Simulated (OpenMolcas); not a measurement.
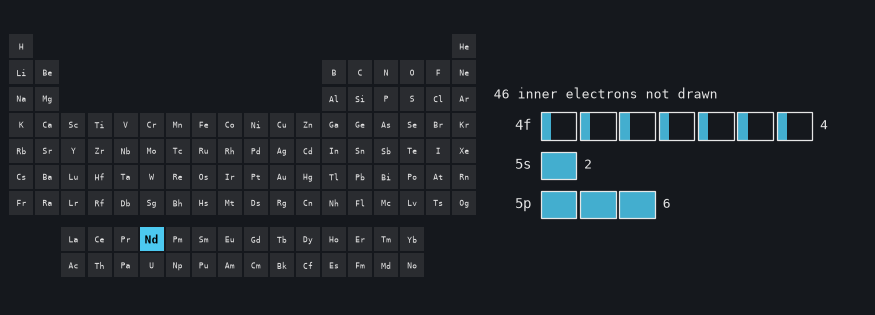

Left, the place of neodymium in the periodic table; right, the outer shells of the leading configuration of the lowest level: a box for each of the 2l + 1 orbitals, shaded by the share of the shell that is filled, with the electron count at the right.

# Run report: Nd²⁺, multiconfigurational calculation (part 1 of 2)

Nd²⁺, among 6 point charges of −0.75 e at 2.23 Å, trigonal prism (D3h), axial distortion 1.17, whose field is part of the energies. Computed at this level: state-averaged CASSCF, active space 4 electrons in the shell 4f, basis ANO-RCC-VDZP, DKH2 scalar Hamiltonian, spin-orbit coupling by RASSI with atomic mean-field integrals (OpenMolcas).

### Summary

| quantity | value |
| --- | --- |
| outcome | converged |
| energy of the lowest spin-free term | −9617.60974 hartree |
| energy of the lowest spin-orbit level | −9617.62449 hartree |
| largest spread among components of a term | 0.3 cm⁻¹ |
| hardware | 1 thread of Arm Neoverse N1, 54 GiB of memory available, shared host |
| wall time | 2.1 min |

### Notes

Without dynamic correlation the splittings between terms come out too large, often by 20 to 50 %. Caveats: high states of lower spin left out of the spin-orbit mixing; point charges have no covalency; spin-free states above about 34,000 cm⁻¹ are left out of the spin-orbit step.

### Input
```
&GATEWAY
Coord
1

Nd 0.0 0.0 0.0
Basis=ANO-RCC-VDZP
Group=NoSym
NoMove
AngMom=0.0 0.0 0.0
AMFI
XField
6 Angstrom 0
1.879654 0.000000 1.199917 -0.750000
-0.939827 1.627828 1.199917 -0.750000
-0.939827 -1.627828 1.199917 -0.750000
1.879654 0.000000 -1.199917 -0.750000
-0.939827 1.627828 -1.199917 -0.750000
-0.939827 -1.627828 -1.199917 -0.750000
&SEWARD
&RASSCF
FileOrb=start.orb
Symmetry=1
Spin=5
nActEl=4 0 0
Inactive=27
Ras2=7
CIRoot=35 35 1
SDav=35
CIMx=300
Iter=120 100
PrWF=0.3
OrbListing=Nothing
MaxOrb=0
>>> COPY $Project.JobIph JOB001
&RASSCF
FileOrb=start.orb
Symmetry=1
Spin=3
nActEl=4 0 0
Inactive=27
Ras2=7
CIRoot=162 162 1
SDav=210
CIMx=300
Iter=120 100
PrWF=0.3
OrbListing=Nothing
MaxOrb=0
CIOnly
>>> COPY $Project.JobIph JOB002
&RASSCF
FileOrb=start.orb
Symmetry=1
Spin=1
nActEl=4 0 0
Inactive=27
Ras2=7
CIRoot=162 162 1
SDav=196
CIMx=300
Iter=120 100
PrWF=0.3
OrbListing=Nothing
MaxOrb=0
CIOnly
>>> COPY $Project.JobIph JOB003
&RASSI
NrOfJobIphs=3 32 106 31
1 2 3 4 5 6 7 8 9 10 11 12 13 14 15 16 17 18 19 20 21 22 23 24 25 26 27
28 29 30 31 32
1 2 3 4 5 6 7 8 9 10 11 12 13 14 15 16 17 18 19 20 21 22 23 24 25 26 27
28 29 30 31 32 33 34 35 36 37 38 39 40 41 42 43 44 45 46 47 48 49 50 51
52 53 54 55 56 57 58 59 60 61 62 63 64 65 66 67 68 69 70 71 72 73 74 75
76 77 78 79 80 81 82 83 84 85 86 87 88 89 90 91 92 93 94 95 96 97 98 99
100 101 102 103 104 105 106
1 2 3 4 5 6 7 8 9 10 11 12 13 14 15 16 17 18 19 20 21 22 23 24 25 26 27
28 29 30 31
IphNames
JOB001
JOB002
JOB003
EJob
SpinOrbit
DIPRint=1.0
SOCoupling=1000.0
Subsets=2
Property=9
'ANGMOM' 1 'ANGMOM' 2 'ANGMOM' 3 'MLTPL  1' 1 'MLTPL  1' 2 'MLTPL  1' 3
'AMFI' 1 'AMFI' 2 'AMFI' 3
SOProperty=3
'ANGMOM' 1 'ANGMOM' 2 'ANGMOM' 3
```

The file start.orb holds starting orbitals from an earlier step. A driver script formed the levels outside the program, from RASSI's spin-orbit matrix and the active-space energies, averaged over the components of each term or state.

Run as:
```bash
OMP_NUM_THREADS=1 MOLCAS_MEM=2252 MOLCAS_PROJECT=a pymolcas a.inp > a.log  # once for each step of the input, in one work folder
```

### The program's output (extracts)
```
--- SEWARD ---
Basis set label: ND.ANO-RCC...7S6P4D2F1G.

      Electronic valence basis set:
      ------------------
      Associated Effective Charge  60.000000 au
      Associated Actual Charge     60.000000 au
      Nuclear Model: Point charge

      Shell  nPrim  nBasis  Cartesian Spherical Contaminant
         s      25       7        X
         p      22       6        X
         d      15       4                 X
         f      11       2                 X
         g       4       1                 X
                  Relativistic Douglas-Kroll-Hess integrals:
                    - DKH order of Hamiltonian: 2
                    - DKH order of Properties : 0
                  Atomic mean-field integrals
--- RASSCF ---
Wave function specifications:
      -----------------------------

      Number of closed shell electrons          54
      Number of electrons in active shells       4
      Max number of holes in RAS1 space          0
      Max nr of electrons in RAS3 space          0
      Number of inactive orbitals               27
      Number of active orbitals                  7
      Number of secondary orbitals              34
      Spin quantum number                      2.0
      State symmetry                             1
Orbital specifications:
      -----------------------

      Symmetry species                           1
                                                 a
      Frozen orbitals                            0
      Inactive orbitals                         27
      Active orbitals                            7
      RAS1 orbitals                              0
      RAS2 orbitals                              7
      RAS3 orbitals                              0
      Secondary orbitals                        34
      Deleted orbitals                           0
      Number of basis functions                 68
      Number of CSFs                            35
      Number of root(s) required                35
      Iter CI   SX   CI       RASSCF       Energy    max ROT     max BLB   max BLB  Level Ln srch  Step   QN
          iter iter root      energy       change     param      element    value   shift minimum  type update
 Nr of preliminary CI iterations:   1
      Total energies have been shifted. Add                -9000.00 au
        1   1    9    0  -617.53496506    0.00E+00  -3.24E-02   27  42 1  4.49E-02*  0.90   0.00    SX    NO
        2   1    9    0  -617.54628888   -1.13E-02* -1.11E-02   26  43 1 -2.58E-02*  0.81   0.00    SX    NO
        3   1    8    0  -617.54792352   -1.63E-03* -9.39E-03   26  43 1 -1.61E-02*  0.83   0.00    SX    NO
        4   1    8    0  -617.54843833   -5.15E-04* -7.20E-03   26  43 1 -1.00E-02*  0.82   0.00    SX    NO
        5   1    8    0  -617.54867979   -2.41E-04* -1.03E-02   25  47 1  6.28E-03*  0.82   2.50    LS   YES
        6   1    8    0  -617.54888033   -2.01E-04*  1.31E-02   22  51 1  3.12E-03*  0.82   1.68    QN   YES
        7   1    7    0  -617.54899605   -1.16E-04* -6.27E-03   26  43 1  3.23E-03*  0.82   1.19    QN   YES
        8   1    7    0  -617.54903009   -3.40E-05* -7.64E-03   26  43 1  3.12E-03*  0.82   2.25    LS   YES
        9   1    7    0  -617.54904531   -1.52E-05* -2.22E-03   25  47 1 -2.99E-03*  0.82   1.03    QN   YES
       10   1    7    0  -617.54905905   -1.37E-05* -1.49E-03   25  47 1 -1.09E-03*  0.82   1.68    LS   YES
       11   1    7    0  -617.54906172   -2.67E-06* -8.87E-04   24  35 1  8.06E-04*  0.82   1.00    QN   YES
       12   1    7    0  -617.54906321   -1.49E-06* -1.27E-03   24  35 1  3.51E-04*  0.82   2.44    LS   YES
       13   1    6    0  -617.54906400   -7.95E-07* -6.04E-04   24  35 1 -3.00E-04*  0.82   1.00    QN   YES
       14   1    6    0  -617.54906433   -3.29E-07* -9.03E-04   24  35 1 -2.07E-04*  0.82   2.50    LS   YES
       15   1    6    0  -617.54906453   -2.01E-07* -4.61E-04   23  52 1 -1.51E-04*  0.82   1.07    QN   YES
       16   1    6    0  -617.54906461   -7.98E-08* -2.40E-04   25  37 1 -5.58E-05   0.82   1.52    LS   YES
       17   1    5    0  -617.54906462   -1.06E-08*  1.14E-04   25  37 1 -5.31E-05   0.82   1.00    QN   YES
       18   1    5    0  -617.54906464   -1.48E-08*  2.19E-04   34  45 1 -2.39E-05   0.82   2.18    QN   YES
       19   1    5    0  -617.54906465   -1.13E-08*  1.15E-04   25  40 1 -1.88E-05   0.82   1.31    QN   YES
       20   1    5    0  -617.54906465   -3.61E-09  -1.12E-04   25  37 1  2.14E-05   0.82   2.10    QN   YES
      Convergence after 20 iterations
       21   1    5    0  -617.54906466   -2.56E-09  -1.12E-04   25  37 1  1.10E-05   0.82   2.10    QN   YES
      Natural orbitals and occupation numbers for root  1
      sym 1:   0.740761   0.335699   0.838683   0.217974   0.838683   0.335699   0.692503
      Natural orbitals and occupation numbers for root  2
      sym 1:   0.589059   0.418120   0.964272   0.617608   0.410941   0.236152   0.763849
      Natural orbitals and occupation numbers for root  3
      sym 1:   0.965311   0.231340   0.768660   0.428530   0.416540   0.583460   0.606159
::    RASSCF root number  1 Total energy:  -9617.60974306
::    RASSCF root number  2 Total energy:  -9617.60961926
::    RASSCF root number  3 Total energy:  -9617.60961926
::    RASSCF root number  4 Total energy:  -9617.60949018
::    RASSCF root number  5 Total energy:  -9617.60948942
::    RASSCF root number  6 Total energy:  -9617.60933720
::    RASSCF root number  7 Total energy:  -9617.60933720
::    RASSCF root number  8 Total energy:  -9617.60932583
::    RASSCF root number  9 Total energy:  -9617.60932583
::    RASSCF root number 10 Total energy:  -9617.60911856
::    RASSCF root number 11 Total energy:  -9617.60909095
::    RASSCF root number 12 Total energy:  -9617.60909095
::    RASSCF root number 13 Total energy:  -9617.60908134
::    RASSCF root number 14 Total energy:  -9617.54944263
::    RASSCF root number 15 Total energy:  -9617.54928459
::    RASSCF root number 16 Total energy:  -9617.54928459
::    RASSCF root number 17 Total energy:  -9617.54911863
::    RASSCF root number 18 Total energy:  -9617.54908128
::    RASSCF root number 19 Total energy:  -9617.54906985
::    RASSCF root number 20 Total energy:  -9617.54866514
::    RASSCF root number 21 Total energy:  -9617.54866514
::    RASSCF root number 22 Total energy:  -9617.51501829
::    RASSCF root number 23 Total energy:  -9617.51500195
::    RASSCF root number 24 Total energy:  -9617.51471942
::    RASSCF root number 25 Total energy:  -9617.51471942
::    RASSCF root number 26 Total energy:  -9617.51464369
::    RASSCF root number 27 Total energy:  -9617.51463657
::    RASSCF root number 28 Total energy:  -9617.51463657
::    RASSCF root number 29 Total energy:  -9617.51402943
::    RASSCF root number 30 Total energy:  -9617.51402943
--- RASSCF ---
Wave function specifications:
      -----------------------------

      Number of closed shell electrons          54
      Number of electrons in active shells       4
      Max number of holes in RAS1 space          0
      Max nr of electrons in RAS3 space          0
      Number of inactive orbitals               27
      Number of active orbitals                  7
      Number of secondary orbitals              34
      Spin quantum number                      1.0
      State symmetry                             1
Orbital specifications:
      -----------------------

      Symmetry species                           1
                                                 a
      Frozen orbitals                            0
      Inactive orbitals                         27
      Active orbitals                            7
      RAS1 orbitals                              0
      RAS2 orbitals                              7
      RAS3 orbitals                              0
      Secondary orbitals                        34
      Deleted orbitals                           0
      Number of basis functions                 68
      Number of CSFs                           210
      Number of root(s) required               162
      Iter CI   SX   CI       RASSCF       Energy    max ROT     max BLB   max BLB  Level Ln srch  Step   QN
          iter iter root      energy       change     param      element    value   shift minimum  type update
 Nr of preliminary CI iterations:   1
        1   1    0    0 -9617.46739146    0.00E+00   0.00E+00   29  54 1 -7.08E-03*  0.00   0.00    SX    NO
      Natural orbitals and occupation numbers for root  1
      sym 1:   0.528539   0.574724   0.593390   0.607691   0.560466   0.574724   0.560466
      Natural orbitals and occupation numbers for root  2
      sym 1:   0.522544   0.558170   0.584945   0.599824   0.594624   0.581671   0.558222
      Natural orbitals and occupation numbers for root  3
      sym 1:   0.599059   0.582973   0.542061   0.595817   0.589684   0.557633   0.532773
::    RASSCF root number  1 Total energy:  -9617.53812095
::    RASSCF root number  2 Total energy:  -9617.53810920
::    RASSCF root number  3 Total energy:  -9617.53810920
::    RASSCF root number  4 Total energy:  -9617.53807817
::    RASSCF root number  5 Total energy:  -9617.53807817
::    RASSCF root number  6 Total energy:  -9617.53805011
::    RASSCF root number  7 Total energy:  -9617.53771833
::    RASSCF root number  8 Total energy:  -9617.53768235
::    RASSCF root number  9 Total energy:  -9617.53767236
::    RASSCF root number 10 Total energy:  -9617.53767236
::    RASSCF root number 11 Total energy:  -9617.53766711
::    RASSCF root number 12 Total energy:  -9617.53766711
::    RASSCF root number 13 Total energy:  -9617.53751570
::    RASSCF root number 14 Total energy:  -9617.53722476
::    RASSCF root number 15 Total energy:  -9617.53722476
::    RASSCF root number 16 Total energy:  -9617.51836331
::    RASSCF root number 17 Total energy:  -9617.51836331
::    RASSCF root number 18 Total energy:  -9617.51815041
::    RASSCF root number 19 Total energy:  -9617.51799750
::    RASSCF root number 20 Total energy:  -9617.51799750
::    RASSCF root number 21 Total energy:  -9617.51766364
::    RASSCF root number 22 Total energy:  -9617.51766364
::    RASSCF root number 23 Total energy:  -9617.51744542
::    RASSCF root number 24 Total energy:  -9617.51744542
::    RASSCF root number 25 Total energy:  -9617.51737960
::    RASSCF root number 26 Total energy:  -9617.51728309
::    RASSCF root number 27 Total energy:  -9617.51053577
::    RASSCF root number 28 Total energy:  -9617.51053545
::    RASSCF root number 29 Total energy:  -9617.51053545
::    RASSCF root number 30 Total energy:  -9617.51029866
--- RASSCF ---
Wave function specifications:
      -----------------------------

      Number of closed shell electrons          54
      Number of electrons in active shells       4
      Max number of holes in RAS1 space          0
      Max nr of electrons in RAS3 space          0
      Number of inactive orbitals               27
      Number of active orbitals                  7
      Number of secondary orbitals              34
      Spin quantum number                      0.0
      State symmetry                             1
Orbital specifications:
      -----------------------

      Symmetry species                           1
                                                 a
      Frozen orbitals                            0
      Inactive orbitals                         27
      Active orbitals                            7
      RAS1 orbitals                              0
      RAS2 orbitals                              7
      RAS3 orbitals                              0
      Secondary orbitals                        34
      Deleted orbitals                           0
      Number of basis functions                 68
      Number of CSFs                           196
      Number of root(s) required               162
      Iter CI   SX   CI       RASSCF       Energy    max ROT     max BLB   max BLB  Level Ln srch  Step   QN
          iter iter root      energy       change     param      element    value   shift minimum  type update
 Nr of preliminary CI iterations:   1
        1   1    0    0 -9617.40676336    0.00E+00   0.00E+00   29  54 1 -1.24E-02*  0.00   0.00    SX    NO
      Natural orbitals and occupation numbers for root  1
      sym 1:   0.161886   0.491141   0.801713   0.396230   0.801713   0.491140   0.856176
      Natural orbitals and occupation numbers for root  2
      sym 1:   0.160894   0.598784   0.860260   0.662517   0.683875   0.281675   0.751994
      Natural orbitals and occupation numbers for root  3
      sym 1:   0.162446   0.444910   0.778464   0.354107   0.664728   0.743960   0.851384
::    RASSCF root number  1 Total energy:  -9617.49450737
::    RASSCF root number  2 Total energy:  -9617.49447989
::    RASSCF root number  3 Total energy:  -9617.49447988
::    RASSCF root number  4 Total energy:  -9617.49441238
::    RASSCF root number  5 Total energy:  -9617.49441238
::    RASSCF root number  6 Total energy:  -9617.49437616
::    RASSCF root number  7 Total energy:  -9617.49395180
::    RASSCF root number  8 Total energy:  -9617.49392162
::    RASSCF root number  9 Total energy:  -9617.49392162
::    RASSCF root number 10 Total energy:  -9617.49380141
::    RASSCF root number 11 Total energy:  -9617.49380141
::    RASSCF root number 12 Total energy:  -9617.49366704
::    RASSCF root number 13 Total energy:  -9617.49350260
::    RASSCF root number 14 Total energy:  -9617.49350260
::    RASSCF root number 15 Total energy:  -9617.49349728
::    RASSCF root number 16 Total energy:  -9617.49338996
::    RASSCF root number 17 Total energy:  -9617.49338996
::    RASSCF root number 18 Total energy:  -9617.48080629
::    RASSCF root number 19 Total energy:  -9617.48080629
::    RASSCF root number 20 Total energy:  -9617.48076582
::    RASSCF root number 21 Total energy:  -9617.48071558
::    RASSCF root number 22 Total energy:  -9617.48071558
::    RASSCF root number 23 Total energy:  -9617.47150294
::    RASSCF root number 24 Total energy:  -9617.47150294
::    RASSCF root number 25 Total energy:  -9617.47116559
::    RASSCF root number 26 Total energy:  -9617.47095175
::    RASSCF root number 27 Total energy:  -9617.47095175
::    RASSCF root number 28 Total energy:  -9617.47039082
::    RASSCF root number 29 Total energy:  -9617.47039082
::    RASSCF root number 30 Total energy:  -9617.47015344
```

(Continued in part 2.)
